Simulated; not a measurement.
Field-gradient calculation, with input and output: AgCl

AgCl (2 atoms in the cell), computed with DFT, PBE, PAW with the program's default frozen-core files, scalar-relativistic, no spin polarisation.

The structure derives from a Materials Project entry. It belongs to a series of runs on one base structure; here: equal xx and yy strain of -3 %, PAW files. Figures and captions count atoms from 1; the log counts them from 0 in places.

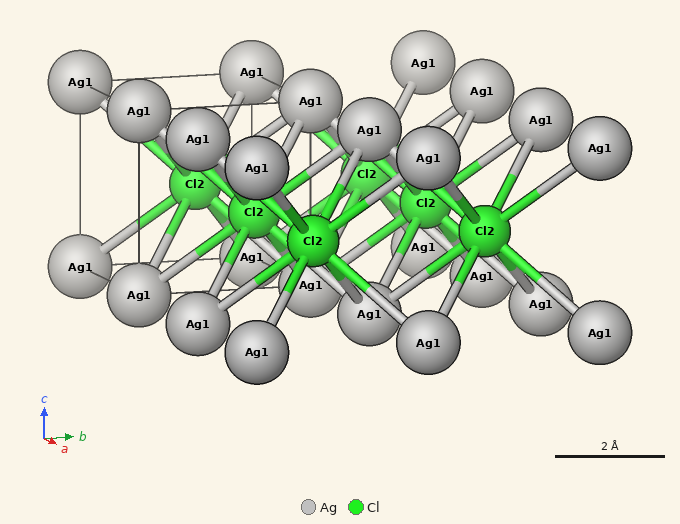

**Figure 1.** The structure as given in the input (ball-and-stick view of the cell of the calculation, repeated 3 × 2 × 1, seen slightly off an axis; atoms are numbered from 1 in the order of the input). Near neighbours in the crystal (not all of them lie inside the picture): Ag has 8 Cl at 2.91 Å; Cl has 8 Ag at 2.91 Å.

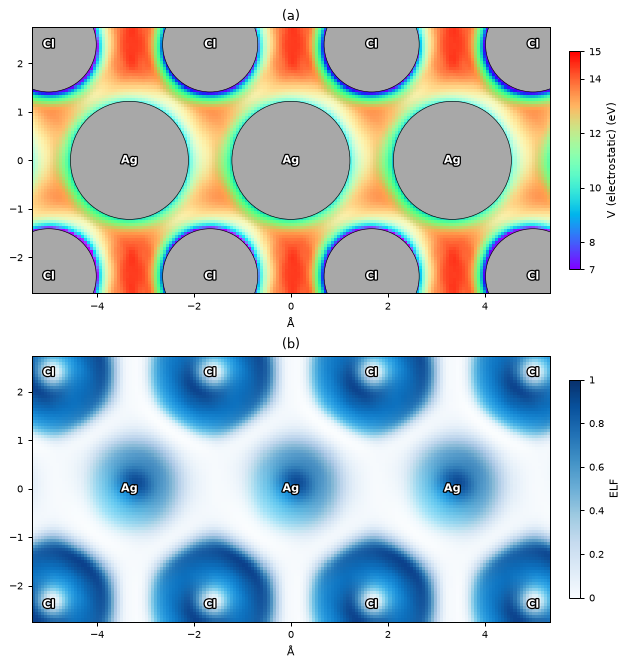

**Figure 2.** (a) electrostatic potential (local pseudopotential plus Hartree) felt by an electron; (b) electron localisation function on the (101̄) plane of the conventional cell. Grey discs, where drawn, cover atomic cores. The section cuts through Ag and Cl sites. Ag–Cl (2.91 Å): the ELF peaks at about 0.85 in the valence shell of Cl, 0.8 Å from its nucleus, and drops to about 0.10 between the two atoms (a largely ionic contact). The strong features right at Ag lie inside the PAW spheres (semicore, d or f shells) and say nothing about bonding. Outside the cores the potential energy rises away from the atoms and is highest about 1.7 Å from the nearest atoms; outside the discs it spans about 8 eV, and its zero is arbitrary. The fields are those of the smooth PAW valence density.

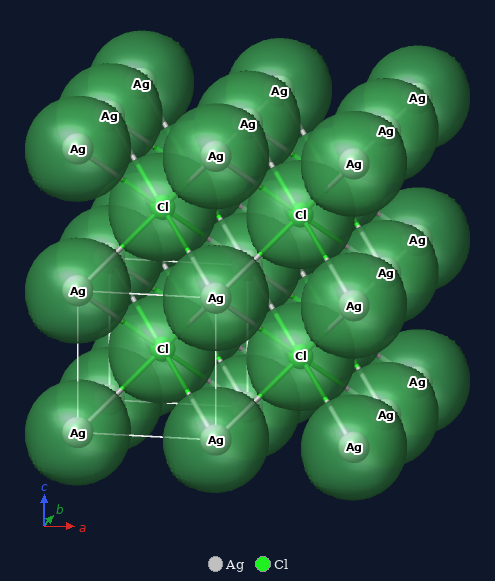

**Figure 3.** Isosurface of the valence pseudo-density at 0.2 e/Å³ (green), seen slightly off an axis. Sticks mark near contacts. The outline is the cell set on symmetry axes. At this value the density breaks into separate islands; it holds about 90 % of the electrons treated as valence (semicore included). It is pinched off along the Ag–Cl (2.91 Å) contacts. On the grid the lowest density along these lines, outside the cores, is 0.17 e/Å³ (Ag–Cl, 2.91 Å).

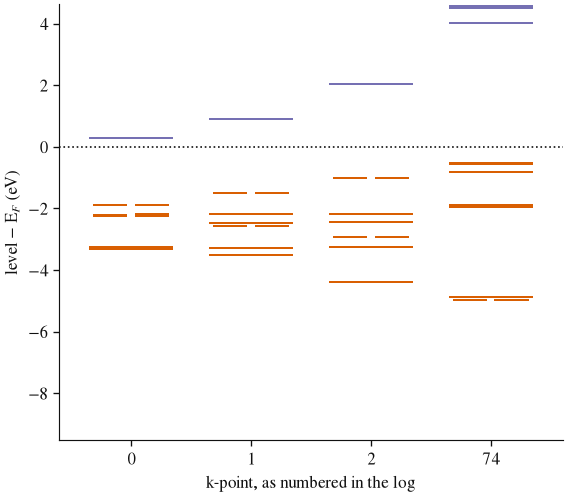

**Figure 4.** Kohn–Sham levels near the Fermi level (dotted) at the few k-points that the log prints; levels within 0.02 eV of each other stand side by side. Among these points the highest filled and lowest empty levels are 0.82 eV apart; the gap on the full mesh, 0.60 eV, has an edge at a point that isn't printed.

The input that produced these results follows, with the program's output.

**Input**
```yaml
crystal:
  lattice:
    - [3.33095381, 0.0, 0.0]
    - [0.0, 3.33095381, 0.0]
    - [0.0, 0.0, 3.433973]
  atoms:
    - { symbol: Ag, position: [0.0, 0.0, 0.0] }
    - { symbol: Cl, position: [0.5, 0.5, 0.5] }
kpoints:
  mp_grid: { grid: [9, 9, 9] }
scf:
  occupations: { method: fermi_dirac, width: 0.01 }
hamiltonian:
  xc: pbe
  pseudopotentials: { kind: paw }
output:
  forces: true
  stress: true
  eigenvalues: true
  efg: { contact_densities: true }
  write_density: true
  write_potential: true
  elf: true
  volumetric_format: npy
```

Run as:
```bash
dft run input.yaml --threads 1 --pin off --max-ram 3072MiB --backend cpu --events-out ev --progress --plain --runs-dir out
```

**Output**
```
Ag: output.efg is read without spin–orbit coupling, which moves field gradients at and beside such atoms by some per cent and up to a factor of two; PAW files take it under magnetization.noncollinear and magnetization.spin_orbit
Engine: dft, x86_64-unknown-linux-gnu
Pseudopotentials: kind: paw
Pseudopotential: Ag, paw, valence charge 19, recommended cutoff 420 eV (normal), Ag.paw
Pseudopotential: Cl, paw, valence charge 7, recommended cutoff 420 eV (normal), Cl.paw
Functional definition: PBE
  parameter kappa = 0.804
  parameter beta = 0.06672455060314922
  exchange = pbe_x(kappa = kappa, mu = beta*pi^2/3)
  correlation = pbe_c(beta = beta)
Crystal: 2 atoms, lattice volume = 38.101 Å³
Basis set: ecut = 420 eV, 739 PW (Γ), exchange–correlation on 48×48×48 points (8 copies of the dense FFT grid, shifted against one another)
Bands: 17, of which v1, the nominal top of the filled ones, is band 13 counted from 1 (12 counted from 0)
Symmetry: 16 space group operations
Space group: P4/mmm (ITA 123), of the structure as read, at distance tolerance 3.4e-5 Å
k-points: 75 of 729
Non-local potential: Ag, projectors of the file, l = 0: 3, l = 1: 2, l = 2: 2, l = 3: 1
Non-local potential: Cl, projectors of the file, l = 0: 2, l = 1: 2, l = 2: 2
PAW form: soft (Blöchl's): semilocal exchange-correlation on the pseudo side does not see the compensation charge
PAW one-centre angular grid: Ag, 590 points (default); XC on 64 Gauss nodes
PAW one-centre angular grid: Cl, 110 points (default); XC on 64 Gauss nodes
Initial density: superposition of atomic densities (neutral atoms: chi_scale 0, normalization atom), corrected by the library's trained network
Initial wavefunctions: pseudopotential atomic-orbital guess
Functional: x = pbe(κ = 0.804, μ = 0.2195149727645171), c = pbe(β = 0.06672455060314922)
SCF iter   1: F=—  HF=-8670.594374 eV  |F-HF|=—  |Δ(HF+E_count)|=         —  Δρ=1.70e-3  dr2=4.29e-4  ethr=1.77e-3  ⟨swp⟩=5.1  Hψ=6185  notcnv=0
preconditioner: auto → none  [insulator: Δε(μ)=0.606 eV  Ē_g=11.355 eV  σ=0.010 eV  W_gap=1.00  n_scr=6 (ndim 8)  ℏωp=25.5 eV  f_vac=0.000  D(μ)=0.00/eV (n_scr^D=0)  ε∞_Penn≈6.1]
SCF iter   2: F=—  HF=-8670.594800 eV  |F-HF|=—  |Δ(HF+E_count)|=   4.25e-4  Δρ=8.66e-4  dr2=8.81e-5  ethr=1.65e-6  ⟨swp⟩=2.1  Hψ=3139  notcnv=0
SCF iter   3: F=—  HF=-8670.594805 eV  |F-HF|=—  |Δ(HF+E_count)|=   5.93e-6  Δρ=4.05e-4  dr2=1.85e-5  ethr=3.39e-7  ⟨swp⟩=2.0  Hψ=2143  notcnv=0
SCF iter   4: F=—  HF=-8670.594807 eV  |F-HF|=—  |Δ(HF+E_count)|=   1.12e-6  Δρ=1.59e-4  dr2=3.93e-6  ethr=7.12e-8  ⟨swp⟩=2.1  Hψ=1801  notcnv=0
SCF iter   5: F=—  HF=-8670.594806 eV  |F-HF|=—  |Δ(HF+E_count)|=   2.60e-7  Δρ=3.24e-5  dr2=1.98e-7  ethr=1.51e-8  ⟨swp⟩=2.4  Hψ=1837  notcnv=0
SCF iter   6: F=-8670.594806 eV  HF=-8670.594806 eV  |F-HF|=1.02e-9  |Δ(HF+E_count)|=   4.35e-8  Δρ=3.39e-6  dr2=2.70e-9  ethr=3.85e-10  ⟨swp⟩=8.7  Hψ=8171  notcnv=0
SCF 1 converged in 6 iterations: F = -8670.594806 eV  dr2 = 2.70e-9
  greatest PAW one-centre occupation: 1.000 electrons in one spin orbital (limit 2), on the Ag atom at site 0 (counted from 0), in its partial waves of l = 0
SCF converged after 6 iterations
Free energy (F): -8670.594806 eV
Harris-Foulkes:  -8670.594806 eV  (|F-HF|=1.02e-9)
Internal energy: -8670.594806 eV  (E = F + TS)
E sigma→0 (E₀):  -8670.594806 eV
Fermi energy:    9.768471 eV
--- Per-component energies (eV) ---
  E_band       = -319.462671
  E_kinetic    = 689.558000
  E_local      = -2991.855440  (includes V_loc(G=0)·N_el)
  E_nonlocal   = 112.707344
  E_hartree    = 1319.067496
  E_xc         = -290.320767
  E_vxc        = -354.653017  (∫ρ·V_xc dr)
  E_paw        = -4564.592516  (= ΣΔE_a)
  E_vpaw       = -413.357663  (= ΣTr[D̂ρ^β])
  E_aug_tail   = 0.000398  (compensation charges beyond the density's cutoff)
  E_ewald      = -2945.159322
  E_smearing   = -0.000000  (= −TS)
  E_closure    = 0.000000  (closes the sum)
  Σ components = -8670.594806   (vs F -8670.594806, Δ=0.00e0)
--- Forces (eV/Å), atoms counted from 1 ---
  atom   1  Ag    -0.00000000    -0.00000000     0.00000000
  atom   2  Cl     0.00000000     0.00000000     0.00000000
  max |Σ_I F_I| component: 9.86e-31 eV/Å
--- Stress (GPa, compression-positive) ---
        3.751888       0.000000       0.000000
        0.000000       3.751888       0.000000
        0.000000       0.000000       2.191440
  P = ⅓ Tr σ = 3.2317 GPa (32.317 kbar)
--- PAW observables at the nuclei: V_zz in 10²¹ V/m², potentials from the cell's mean, atoms counted from 1 ---
  atom   1  Ag V_zz =    -0.396247   η = 0.0000   by run symmetry: allowed
            electrostatic potential = -7477.029191 V   contact ρ = 948339.385926 e/Å³
  atom   2  Cl V_zz =    +1.498813   η = 0.0000   by run symmetry: allowed
            electrostatic potential = -1779.845389 V   contact ρ = 24098.599443 e/Å³
--- Band table (eV; the first three rows and the last of 75) ---
  k-point 0: bands = ["-80.2596", "-43.7885", "-43.7885", "-43.7791", "-5.4941", "6.4558", "6.5056", "7.5392", "7.5392", "7.5651", "7.5768", "7.8736", "7.8736", "10.0597", "18.6309", "18.7982", "23.2675"]
  k-point 1: bands = ["-80.2595", "-43.7884", "-43.7884", "-43.7802", "-5.4414", "6.2553", "6.4731", "7.2050", "7.2050", "7.2868", "7.5825", "8.2570", "8.2570", "10.6846", "18.6736", "18.7733", "22.7100"]
  k-point 2: bands = ["-80.2594", "-43.7882", "-43.7882", "-43.7831", "-5.3025", "5.3815", "6.5173", "6.8296", "6.8296", "7.3441", "7.5970", "8.7647", "8.7647", "11.7977", "18.2962", "18.7073", "21.3004"]
  k-point 74: bands = ["-80.2580", "-43.8008", "-43.8007", "-43.7862", "-4.2055", "4.7862", "4.7961", "4.8812", "7.8302", "7.8785", "8.9649", "9.1978", "9.2411", "13.7977", "14.2904", "14.3413", "17.3692"]
```

**File rho_z.tsv**
```
# z_ang	rho[e/angstrom^3]
# format = dft-planar-average/11
# lattice	3.330953810	0.000000000	0.000000000
# lattice	0.000000000	3.330953810	0.000000000
# lattice	0.000000000	0.000000000	3.433973000
# sites	2
# site	47	0.000000000	0.000000000	0.000000000
# site	17	1.665476905	1.665476905	1.716986500
0.000000	1.716864e0
0.143082	1.602651e0
0.286164	1.305761e0
0.429247	9.356209e-1
0.572329	6.079188e-1
0.715411	3.948428e-1
0.858493	3.072972e-1
1.001575	3.100799e-1
1.144658	3.572169e-1
1.287740	4.092487e-1
1.430822	4.379681e-1
1.573904	4.419584e-1
1.716986	4.396169e-1
1.860069	4.419584e-1
2.003151	4.379681e-1
2.146233	4.092487e-1
2.289315	3.572169e-1
2.432398	3.100799e-1
2.575480	3.072972e-1
2.718562	3.948428e-1
2.861644	6.079188e-1
3.004726	9.356209e-1
3.147809	1.305761e0
3.290891	1.602651e0
```

**File v_z.tsv**
```
# z_ang	v_es[eV]	v_tot[eV]
# format = dft-planar-average/11
# xc	pbe
# density_cutoff_ev	1680
# datasets	Ag=:simpson_from_first_knot:soft	Cl=:simpson_from_first_knot:soft
# lattice	3.330953810	0.000000000	0.000000000
# lattice	0.000000000	3.330953810	0.000000000
# lattice	0.000000000	0.000000000	3.433973000
# sites	2
# site	47	0.000000000	0.000000000	0.000000000
# site	17	1.665476905	1.665476905	1.716986500
0.000000	3.876244e0	-7.839457e0
0.143082	4.142737e0	-7.393236e0
0.286164	4.912659e0	-6.337916e0
0.429247	6.081114e0	-4.838000e0
0.572329	7.465963e0	-3.064697e0
0.715411	8.801673e0	-1.394304e0
0.858493	9.708183e0	-2.767217e-1
1.001575	9.605900e0	-3.858898e-1
1.144658	8.459201e0	-1.717373e0
1.287740	6.962685e0	-3.514511e0
1.430822	5.653290e0	-5.136695e0
1.573904	4.776485e0	-6.292774e0
1.716986	4.466138e0	-6.731384e0
1.860069	4.776485e0	-6.292774e0
2.003151	5.653290e0	-5.136695e0
2.146233	6.962685e0	-3.514511e0
2.289315	8.459201e0	-1.717373e0
2.432398	9.605900e0	-3.858898e-1
2.575480	9.708183e0	-2.767217e-1
2.718562	8.801673e0	-1.394304e0
2.861644	7.465963e0	-3.064697e0
3.004726	6.081114e0	-4.838000e0
3.147809	4.912659e0	-6.337916e0
3.290891	4.142737e0	-7.393236e0
```

**Summary**

| quantity | value |
| --- | --- |
| outcome | converged |
| space group (tolerance 0.01 Å) | P4/mmm (123) |
| electrons treated | 26 |
| free energy | −8670.5948 eV |
| Fermi energy | 9.768 eV |
| gap on the k-point mesh | 0.60 eV |
| pressure | 3.23 GPa |
| field gradient V_zz (10²¹ V/m²) | Ag −0.40, Cl 1.50 |
| largest force (length of the vector) | under 0.001 eV/Å |
| hardware | 1 thread of AMD EPYC (Zen 4), 24 GiB of memory available, shared host |
| wall time | 2.7 s |
| peak memory | 0.43 GiB |

**Remarks**

Warnings of the run: the field gradients leave out spin–orbit coupling.
